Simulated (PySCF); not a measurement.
# BH₃: electronic structure in real space, part 4 of 4

Aim: take BH₃ and analyse its density (charges, bond critical points, surface potential), see where an electron leaves and enters, pull one bond apart with RHF, UHF and CASSCF, compute its lowest excited states and localise its valence orbitals.

PySCF 2.14.0; Gaussian basis, gas phase. Earlier steps stand in the parts before.

## Step 7: Excited states (CAM-B3LYP/def2-tzvp)

File input.py:

```python
import numpy as np
from pyscf import gto, scf, dft, tdscf
from pyscf.scf import atom_ks, atom_hf
from scipy.linalg import block_diag

def solve(mol, dm0=None, hcore=None):
    mf = (dft.UKS if mol.spin else dft.RKS)(mol, xc='camb3lyp')
    mf.grids.level = 3
    mf = mf.density_fit(auxbasis='def2-universal-jkfit')
    mf.conv_tol, mf.max_cycle = 1e-8, 80
    if hcore is not None:
        mf.get_hcore = lambda *args: hcore
    mf.kernel(dm0)
    if not mf.converged:
        mf = mf.newton().run(mf.mo_coeff, mf.mo_occ, max_cycle=30)
    assert mf.converged, 'SCF not converged'
    return mf

mol = gto.M(atom='''
B      0.00000     0.00000     0.00000
H     -0.30093     1.12490     0.00000
H     -0.82373    -0.82307     0.00000
H      1.12466    -0.30184     0.00000
''', basis='def2-tzvp', charge=0, spin=0, verbose=4)
mf = solve(mol)
td = mf.TDA()
td.nstates, td.singlet, td.conv_tol = 5, True, 1e-5
td.kernel()
td.analyze()
x, y = np.array([p[0] for p in td.xy]), np.array([p[1] + 0 * p[0] for p in td.xy])
f, mu = td.oscillator_strength(), td.transition_dipole()
nto = [td.get_nto(state=i + 1, verbose=4) for i in range(len(td.e))]
# spherically averaged free atoms, for the promolecule
atm = atom_ks.get_atm_nrks(mol, xc='camb3lyp')
pro = block_diag(*[(atm[a[0]][2] * atm[a[0]][3]) @ atm[a[0]][2].T for a in mol._atom])
np.savez('result.npz', e=td.e, f=f, ok=td.converged, w=[n[0] for n in nto], nto=[n[1] for n in nto], x=x, y=y, c=mf.mo_coeff, occ=mf.mo_occ, eps=mf.mo_energy, pro=pro, mu=mu)
```

Command:

```console
OMP_NUM_THREADS=1 python input.py
```

Output:

```text
[ENV] PYSCF_TMPDIR <dir>
[ENV] PYSCF_MAX_MEMORY 1650
[INPUT] verbose = 4
[INPUT] num. atoms = 4
[INPUT] num. electrons = 8
[INPUT] charge = 0
[INPUT] spin (= nelec alpha-beta = 2S) = 0
[INPUT] symmetry False subgroup None
[INPUT] Mole.unit = angstrom
[INPUT] Symbol           X                Y                Z      unit          X                Y                Z       unit  Magmom
[INPUT]  1 B      0.000000000000   0.000000000000   0.000000000000 AA    0.000000000000   0.000000000000   0.000000000000 Bohr   0.0
[INPUT]  2 H     -0.300930000000   1.124900000000   0.000000000000 AA   -0.568675282665   2.125752917523   0.000000000000 Bohr   0.0
[INPUT]  3 H     -0.823730000000  -0.823070000000   0.000000000000 AA   -1.556624100588  -1.555376881346   0.000000000000 Bohr   0.0
[INPUT]  4 H      1.124660000000  -0.301840000000   0.000000000000 AA    2.125299383253  -0.570394933439   0.000000000000 Bohr   0.0

nuclear repulsion = 7.60371288109917
number of shells = 23
number of NR pGTOs = 70
number of NR cGTOs = 49
basis = def2-tzvp
ecp = {}

******** <class 'pyscf.df.df_jk.DFRKS'> ********
method = DFRKS
initial guess = minao
damping factor = 0
level_shift factor = 0
DIIS = <class 'pyscf.scf.diis.CDIIS'>
diis_start_cycle = 1
diis_space = 8
diis_damp = 0
SCF conv_tol = 1e-08
SCF conv_tol_grad = None
SCF max_cycles = 80
direct_scf = False
XC library pyscf.dft.libxc version 7.0.0
    S. Lehtola, C. Steigemann, M. J.T. Oliveira, and M. A.L. Marques.,  SoftwareX 7, 1–5 (2018)
XC functionals = camb3lyp
    T. Yanai, D. P. Tew, and N. C. Handy.,  Chem. Phys. Lett. 393, 51 (2004)
radial grids:
    Treutler-Ahlrichs [JCP 102, 346 (1995); DOI:10.1063/1.469408] (M4) radial grids

becke partition: Becke, JCP 88, 2547 (1988); DOI:10.1063/1.454033
pruning grids: <function nwchem_prune at 0x76ef46a6b600>
grids dens level: 3
symmetrized grids: False
atomic radii adjust function: <function treutler_atomic_radii_adjust at 0x76ef46a6bba0>
small_rho_cutoff = 0
Set gradient conv threshold to 0.0001
Initial guess from minao.
tot grids = 43472
******** <class 'pyscf.df.df.DF'> ********
auxbasis = def2-universal-jkfit
******** <class 'pyscf.df.df.DF'> ********
auxbasis = auxmol.basis = def2-universal-jkfit
init E= -26.3707058588873
  HOMO = -0.397725924562028  LUMO = -0.102252675797832  gap/eV = 8.04024
cycle= 1 E= -26.5875717867802  delta_E= -0.217  |g|= 0.0908  |ddm|= 1.12
  HOMO = -0.418523883929031  LUMO = -0.0297749565575653  gap/eV = 10.57840
cycle= 2 E= -26.5906566044088  delta_E= -0.00308  |g|= 0.0121  |ddm|= 0.131
  HOMO = -0.424826304293988  LUMO = -0.0320183790431194  gap/eV = 10.68885
cycle= 3 E= -26.590743675998  delta_E= -8.71e-05  |g|= 0.00172  |ddm|= 0.023
  HOMO = -0.423825946670452  LUMO = -0.0312995593125276  gap/eV = 10.68119
cycle= 4 E= -26.5907453906431  delta_E= -1.71e-06  |g|= 0.00048  |ddm|= 0.00338
  HOMO = -0.424007500088468  LUMO = -0.0314686210949731  gap/eV = 10.68153
cycle= 5 E= -26.5907454741812  delta_E= -8.35e-08  |g|= 7.33e-05  |ddm|= 0.000561
  HOMO = -0.424000903227363  LUMO = -0.0314577760734824  gap/eV = 10.68164
cycle= 6 E= -26.5907454766965  delta_E= -2.52e-09  |g|= 6.11e-06  |ddm|= 0.000146
  HOMO = -0.423999966376798  LUMO = -0.0314563190941257  gap/eV = 10.68166
Extra cycle  E= -26.5907454767159  delta_E= -1.94e-11  |g|= 1.73e-06  |ddm|= 1.58e-05
converged SCF energy = -26.5907454767159

******** <class 'pyscf.tdscf.rks.TDA'> for <class 'pyscf.df.df_jk.DFRKS'> ********
nstates = 5 singlet
deg_eia_thresh = 1.000e-03
wfnsym = None
conv_tol = 1e-05
eigh lindep = 1e-12
eigh level_shift = 0
eigh max_cycle = 100

Excitation energies (eV)
[ 5.97011392  5.97014547 10.63693207 10.63696369 11.28959887]

** Singlet excitation energies and oscillator strengths **
Excited State   1:      5.97011 eV    207.67 nm  f=0.0000
       4 -> 5         0.70113
Excited State   2:      5.97015 eV    207.67 nm  f=0.0000
       3 -> 5        -0.70113
Excited State   3:     10.63693 eV    116.56 nm  f=0.1303
       4 -> 6        -0.69980
Excited State   4:     10.63696 eV    116.56 nm  f=0.1303
       3 -> 6        -0.69980
Excited State   5:     11.28960 eV    109.82 nm  f=0.0000
       3 -> 7        -0.43930
       3 -> 8        -0.23474
       4 -> 7         0.23477
       4 -> 8        -0.43932

** Transition electric dipole moments (AU) **
state          X           Y           Z        Dip. S.      Osc.
  1         0.0000     -0.0000     -0.0000      0.0000      0.0000
  2        -0.0000     -0.0000      0.0000      0.0000      0.0000
  3        -0.6729     -0.2177     -0.0000      0.5002      0.1303
  4         0.2176     -0.6729      0.0000      0.5001      0.1303
  5        -0.0000      0.0000     -0.0000      0.0000      0.0000

** Transition velocity dipole moments (imaginary part, AU) **
state          X           Y           Z        Dip. S.      Osc.
  1         0.0000     -0.0000     -0.0000      0.0000      0.0000
  2        -0.0000     -0.0000      0.0000      0.0000      0.0000
  3        -0.2533     -0.0819      0.0000      0.0709      0.1209
  4         0.0819     -0.2533     -0.0000      0.0709      0.1209
  5        -0.0000      0.0000     -0.0000      0.0000      0.0000

** Transition magnetic dipole moments (imaginary part, AU) **
state          X           Y           Z
  1        -0.4297      1.2388     -0.0000
  2         1.2388      0.4297      0.0000
  3        -0.0000     -0.0000      0.0000
  4        -0.0000     -0.0000     -0.0000
  5         0.0000     -0.0000     -0.8302
State 1: 5.97011 eV  NTO largest component 0.999887233432875
    occ-NTO: 0.999526 (MO #4)
    vir-NTO: 0.992067 (MO #5)
State 2: 5.97015 eV  NTO largest component 0.9998872335703788
    occ-NTO: 0.999526 (MO #3)
    vir-NTO: 0.992067 (MO #5)
State 3: 10.6369 eV  NTO largest component 0.9939025271322516
    occ-NTO: 0.998655 (MO #4)
    vir-NTO: 0.994041 (MO #6)
State 4: 10.637 eV  NTO largest component 0.9939055296872006
    occ-NTO: 0.998653 (MO #3)
    vir-NTO: 0.994038 (MO #6)
State 5: 11.2896 eV  NTO largest component 0.5000366108533599
    occ-NTO: 0.964951 (MO #4)
    vir-NTO: -0.683628 (MO #7) + 0.724611 (MO #8)
Spherically averaged atomic KS for {'H', 'B'}

******** <class 'pyscf.scf.atom_ks.AtomSphAverageRKS'> ********
method = AtomSphAverageRKS
initial guess = vsap
damping factor = 0
level_shift factor = 0
diis_start_cycle = 1
diis_space = 12
SCF conv_tol = 1e-09
SCF conv_tol_grad = None
SCF max_cycles = 50
direct_scf = True
direct_scf_tol = 1e-13
XC library pyscf.dft.libxc version 7.0.0
    S. Lehtola, C. Steigemann, M. J.T. Oliveira, and M. A.L. Marques.,  SoftwareX 7, 1–5 (2018)
XC functionals = camb3lyp
    T. Yanai, D. P. Tew, and N. C. Handy.,  Chem. Phys. Lett. 393, 51 (2004)
radial grids:
    Treutler-Ahlrichs [JCP 102, 346 (1995); DOI:10.1063/1.469408] (M4) radial grids

becke partition: Becke, JCP 88, 2547 (1988); DOI:10.1063/1.454033
pruning grids: <function nwchem_prune at 0x76ef46a6b600>
grids dens level: 3
symmetrized grids: False
atomic radii adjust function: <function treutler_atomic_radii_adjust at 0x76ef46a6bba0>
User specified grid scheme (100, 434)
small_rho_cutoff = 0
Set gradient conv threshold to 3.16228e-05
tot grids = 24752
init E= -16.9419897732286
cycle= 1 E= -16.9465036332333  delta_E= -0.00451  |g|=    0  |ddm|= 0.0924
cycle= 2 E= -16.9467364383083  delta_E= -0.000233  |g|=    0  |ddm|= 0.0475
cycle= 3 E= -16.9467756233936  delta_E= -3.92e-05  |g|=    0  |ddm|= 0.0166
cycle= 4 E= -16.9467831944887  delta_E= -7.57e-06  |g|=    0  |ddm|= 0.00782
cycle= 5 E= -16.9467846792158  delta_E= -1.48e-06  |g|=    0  |ddm|= 0.00339
cycle= 6 E= -16.9467849715997  delta_E= -2.92e-07  |g|=    0  |ddm|= 0.00151
cycle= 7 E= -16.9467850291908  delta_E= -5.76e-08  |g|=    0  |ddm|= 0.000671
cycle= 8 E= -16.9467850405384  delta_E= -1.13e-08  |g|=    0  |ddm|= 0.000298
cycle= 9 E= -16.9467850427742  delta_E= -2.24e-09  |g|=    0  |ddm|= 0.000132
cycle= 10 E= -16.9467850433019  delta_E= -5.28e-10  |g|=    0  |ddm|= 3.27e-05
Extra cycle  E= -16.9467850433187  delta_E= -1.68e-11  |g|=    0  |ddm|= 1.15e-05
Atomic HF for atom  B  converged. SCF energy = -16.9467850433187

******** <class 'pyscf.scf.atom_ks.AtomSphAverageRKS'> ********
method = AtomSphAverageRKS
initial guess = vsap
damping factor = 0
level_shift factor = 0
diis_start_cycle = 1
diis_space = 12
SCF conv_tol = 1e-09
SCF conv_tol_grad = None
SCF max_cycles = 50
direct_scf = True
direct_scf_tol = 1e-13
XC library pyscf.dft.libxc version 7.0.0
    S. Lehtola, C. Steigemann, M. J.T. Oliveira, and M. A.L. Marques.,  SoftwareX 7, 1–5 (2018)
XC functionals = camb3lyp
    T. Yanai, D. P. Tew, and N. C. Handy.,  Chem. Phys. Lett. 393, 51 (2004)
radial grids:
    Treutler-Ahlrichs [JCP 102, 346 (1995); DOI:10.1063/1.469408] (M4) radial grids

becke partition: Becke, JCP 88, 2547 (1988); DOI:10.1063/1.454033
pruning grids: <function nwchem_prune at 0x76ef46a6b600>
grids dens level: 3
symmetrized grids: False
atomic radii adjust function: <function treutler_atomic_radii_adjust at 0x76ef46a6bba0>
User specified grid scheme (100, 434)
small_rho_cutoff = 0
Set gradient conv threshold to 3.16228e-05
tot grids = 26240
init E= 7.19896149279922
cycle= 1 E= 7.19015710242662  delta_E= -0.0088  |g|=    0  |ddm|= 0.234
cycle= 2 E= 7.19014738803798  delta_E= -9.71e-06  |g|=    0  |ddm|= 0.00472
cycle= 3 E= 7.19014737034484  delta_E= -1.77e-08  |g|=    0  |ddm|= 0.000364
cycle= 4 E= 7.19014737030712  delta_E= -3.77e-11  |g|=    0  |ddm|= 6.53e-06
Extra cycle  E= 7.19014737030701  delta_E= -1.04e-13  |g|=    0  |ddm|= 9.34e-07
Atomic HF for atom  H  converged. SCF energy = 7.19014737030701
```

It took 7.8 s on 1 thread of Intel Xeon Platinum 8488C (Sapphire Rapids), shared host; peak memory 0.25 GiB.

## Step 8: Post-processing

TDA singlet states:

```
state  energy (eV)      f  leading pair's weight
   S1         5.97  0.000                   1.00
   S2         5.97  0.000                   1.00
   S3        10.64  0.130                   0.99
   S4        10.64  0.130                   0.99
   S5        11.29  0.000                   0.50
```

## Step 9: Localised orbitals (BP86/cc-pvdz)

File input.py:

```python
import numpy as np
from pyscf import gto, scf, dft, lo
from pyscf.data.elements import chemcore

def solve(mol, dm0=None, hcore=None):
    mf = (dft.UKS if mol.spin else dft.RKS)(mol, xc='bp86')
    mf.grids.level = 3
    mf = mf.density_fit(auxbasis='def2-universal-jkfit')
    mf.conv_tol, mf.max_cycle = 1e-8, 80
    if hcore is not None:
        mf.get_hcore = lambda *args: hcore
    mf.kernel(dm0)
    if not mf.converged:
        mf = mf.newton().run(mf.mo_coeff, mf.mo_occ, max_cycle=30)
    assert mf.converged, 'SCF not converged'
    return mf

mol = gto.M(atom='''
B      0.00000     0.00000     0.00000
H     -0.30093     1.12490     0.00000
H     -0.82373    -0.82307     0.00000
H      1.12466    -0.30184     0.00000
''', basis='cc-pvdz', charge=0, spin=0, verbose=4)
mf = solve(mol)
occ_all = mf.mo_coeff[:, mf.mo_occ > 0]
occ = occ_all[:, chemcore(mol):]
bo = lo.Boys(mol, occ)
loc = bo.kernel()
for _ in range(5):
    new, stable = bo.stability(return_status=True)
    if stable:
        break
    loc = bo.kernel(new)
fock, s = mf.get_fock(), mf.get_ovlp()
ortho = lo.orth_ao(mol, 'meta_lowdin')
labels = mol.ao_labels(fmt=None)
vir = loc[:, :0]
both = np.hstack([loc, vir])
p = (ortho.T @ s @ both) ** 2
pop = np.array([p[[l[0] == a for l in labels]].sum(0) for a in range(mol.natm)])
spd = np.array([[p[[l[0] == a and l[2][-1] == k for l in labels]].sum(0) for k in 'spd'] for a in range(mol.natm)])
eps = np.einsum('pi,pq,qi->i', both, fock, both)
for i in np.argsort(eps):
    top = np.argsort(-pop[:, i])[:3]
    print('%3d %s %9.4f Eh ' % (i + 1, 'occ' if i < loc.shape[1] else 'vir', eps[i]), '  '.join('%s%d %.3f' % (mol.atom_symbol(a), a + 1, pop[a, i]) for a in top))
np.savez('result.npz', c=both, nocc=loc.shape[1], pop=pop, spd=spd, eps=eps, e=mf.e_tot)
```

Command:

```console
OMP_NUM_THREADS=1 python input.py
```

Output:

```text
[ENV] PYSCF_TMPDIR <dir>
[ENV] PYSCF_MAX_MEMORY 1650
[INPUT] verbose = 4
[INPUT] num. atoms = 4
[INPUT] num. electrons = 8
[INPUT] charge = 0
[INPUT] spin (= nelec alpha-beta = 2S) = 0
[INPUT] symmetry False subgroup None
[INPUT] Mole.unit = angstrom
[INPUT] Symbol           X                Y                Z      unit          X                Y                Z       unit  Magmom
[INPUT]  1 B      0.000000000000   0.000000000000   0.000000000000 AA    0.000000000000   0.000000000000   0.000000000000 Bohr   0.0
[INPUT]  2 H     -0.300930000000   1.124900000000   0.000000000000 AA   -0.568675282665   2.125752917523   0.000000000000 Bohr   0.0
[INPUT]  3 H     -0.823730000000  -0.823070000000   0.000000000000 AA   -1.556624100588  -1.555376881346   0.000000000000 Bohr   0.0
[INPUT]  4 H      1.124660000000  -0.301840000000   0.000000000000 AA    2.125299383253  -0.570394933439   0.000000000000 Bohr   0.0

nuclear repulsion = 7.60371288109917
number of shells = 14
number of NR pGTOs = 47
number of NR cGTOs = 29
basis = cc-pvdz
ecp = {}

******** <class 'pyscf.df.df_jk.DFRKS'> ********
method = DFRKS
initial guess = minao
damping factor = 0
level_shift factor = 0
DIIS = <class 'pyscf.scf.diis.CDIIS'>
diis_start_cycle = 1
diis_space = 8
diis_damp = 0
SCF conv_tol = 1e-08
SCF conv_tol_grad = None
SCF max_cycles = 80
direct_scf = False
XC library pyscf.dft.libxc version 7.0.0
    S. Lehtola, C. Steigemann, M. J.T. Oliveira, and M. A.L. Marques.,  SoftwareX 7, 1–5 (2018)
XC functionals = bp86
    A. D. Becke.,  Phys. Rev. A 38, 3098 (1988)
    J. P. Perdew.,  Phys. Rev. B 33, 8822 (1986)
radial grids:
    Treutler-Ahlrichs [JCP 102, 346 (1995); DOI:10.1063/1.469408] (M4) radial grids

becke partition: Becke, JCP 88, 2547 (1988); DOI:10.1063/1.454033
pruning grids: <function nwchem_prune at 0x7fb629e5b600>
grids dens level: 3
symmetrized grids: False
atomic radii adjust function: <function treutler_atomic_radii_adjust at 0x7fb629e5bba0>
small_rho_cutoff = 0
Set gradient conv threshold to 0.0001
[... 1 set-up line as earlier in the session ...]
tot grids = 43472
init E= -26.3942857835471
  HOMO = -0.387670563220498  LUMO = -0.159215033582301  gap/eV = 6.21659
cycle= 1 E= -26.5827392865099  delta_E= -0.188  |g|= 0.122  |ddm|= 1.53
  HOMO = -0.283085957291345  LUMO = -0.0813487807630637  gap/eV = 5.48955
cycle= 2 E= -26.5876376855328  delta_E= -0.0049  |g|= 0.0781  |ddm|= 0.264
  HOMO = -0.312699867210993  LUMO = -0.108961193537406  gap/eV = 5.54401
cycle= 3 E= -26.5901803109976  delta_E= -0.00254  |g|= 0.0143  |ddm|= 0.105
  HOMO = -0.313424585526209  LUMO = -0.107769447250422  gap/eV = 5.59616
cycle= 4 E= -26.5902508704933  delta_E= -7.06e-05  |g|= 0.000314  |ddm|= 0.0168
  HOMO = -0.313440163816488  LUMO = -0.107821061466607  gap/eV = 5.59518
cycle= 5 E= -26.5902509017852  delta_E= -3.13e-08  |g|= 9.51e-06  |ddm|= 0.000358
  HOMO = -0.313444111550042  LUMO = -0.10782358517875  gap/eV = 5.59522
cycle= 6 E= -26.5902509018234  delta_E= -3.82e-11  |g|= 2.91e-07  |ddm|= 1.22e-05
  HOMO = -0.313444201573045  LUMO = -0.107823685320563  gap/eV = 5.59522
Extra cycle  E= -26.5902509018234  delta_E= -4.97e-14  |g|= 2.37e-07  |ddm|= 5.48e-07
converged SCF energy = -26.5902509018234

******** <class 'pyscf.lo.boys.Boys'> ********
conv_tol = 1e-06
conv_tol_grad = None
max_cycle = 100
max_stepsize = 0.05
max_iters = 20
kf_interval = 5
kf_trust_region = 5
ah_start_tol = 1000000000.0
ah_start_cycle = 1
ah_level_shift = 0
ah_conv_tol = 1e-12
ah_lindep = 1e-14
ah_max_cycle = 40
ah_trust_region = 3
init_guess = atomic
algorithm = ciah
Set conv_tol_grad to 0.000316228
Init f(x)= 11.827288076761  |g|= 11.1961
macro= 1  f(x)= 9.6541579916074  delta_f= -2.17313  |g|= 11.1961  1 KF 3 Hx
macro= 2  f(x)= 8.470201163379  delta_f= -1.18396  |g|= 8.52871  1 KF 3 Hx
macro= 3  f(x)= 8.3951851180245  delta_f= -0.075016  |g|= 2.25189  1 KF 2 Hx
macro= 4  f(x)= 8.3951843314071  delta_f= -7.86617e-07  |g|= 0.00727109  1 KF 2 Hx
macro= 5  f(x)= 8.3951843314071  delta_f= 1.77636e-15  |g|= 3.74114e-05  1 KF 1 Hx
macro X = 5  f(x)= 8.3951843314071  |g|= 3.74114e-05  10 intor 5 KF 11 Hx

WARN: QR decomposition removed 8 vectors.

stability: lowest eigs of H = [26.9692003  33.60624535 33.60632142]
Boys wavefunction is stable in the internal stability analysis
  1 occ   -0.3652 Eh  B1 0.508  H2 0.491  H3 0.000
  2 occ   -0.3651 Eh  B1 0.508  H4 0.491  H2 0.000
  3 occ   -0.3651 Eh  B1 0.508  H3 0.491  H4 0.000
```

Wall time 1.2 s (1 thread of Intel Xeon Platinum 8488C (Sapphire Rapids), shared host); peak memory 0.2 GiB.

## Step 10: What the saved matrices give

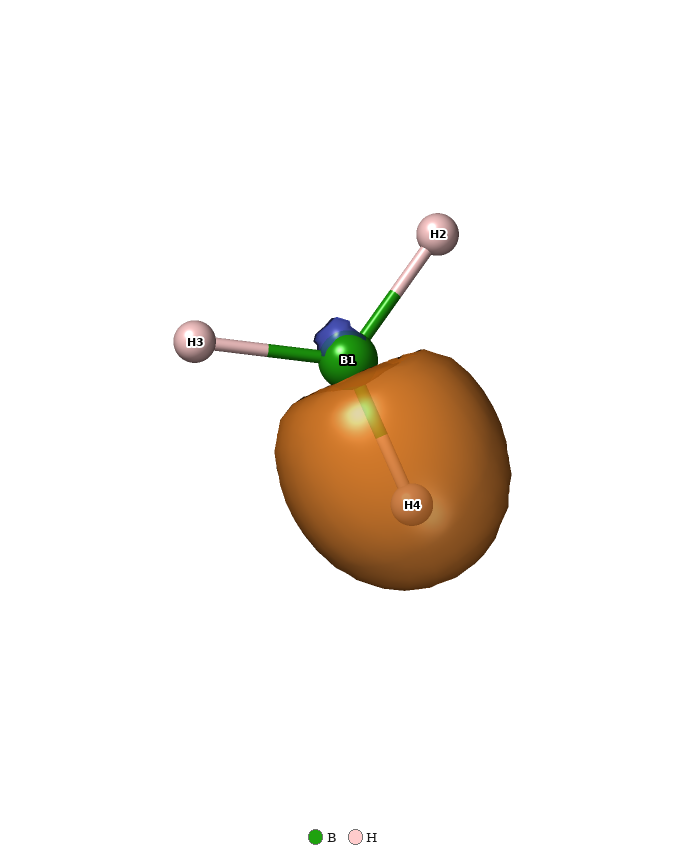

Foster–Boys orbitals, occupied; each surface holds about 70 % of the orbital's density. Energies are diagonal elements of the Fock matrix.

> What does this orbital represent?

σ bond B1–H4 (B1 51 %, H4 49 %; −9.9 eV).

> How do all the valence pairs divide up?

3 pairs: 3 σ bonds.

Foster–Boys orbitals, occupied:

- σ bond B1–H2 (B1 51 %, H2 49 %; −9.9 eV)
- σ bond B1–H4 (B1 51 %, H4 49 %; −9.9 eV)
- σ bond B1–H3 (B1 51 %, H3 49 %; −9.9 eV)

## Step 11: What came out

What follows sums up all 4 parts.

```
                                                  quantity            value
                             dipole moment (B3LYP/6-31+g*)           0.00 D
                                HOMO, LUMO (B3LYP/6-31+g*)  -9.79, -2.12 eV
cost of the stretch to 3.2 Å, CASSCF and RHF (aug-cc-pvdz)   4.0 and 6.4 eV
           lowest singlet excitation (CAM-B3LYP/def2-tzvp)          5.97 eV
   localised occupied orbitals above −45 eV (BP86/cc-pvdz)                3
```

At B3LYP/6-31+g*: The highest Hirshfeld charge is on B1 (+0.18 e), the lowest on H2, H3 and H4 (−0.06 e). RHF rises too steeply at long distance, since it keeps both electrons in one orbital and so mixes in ionic fragments. All values hold at the given geometry, in the gas phase.
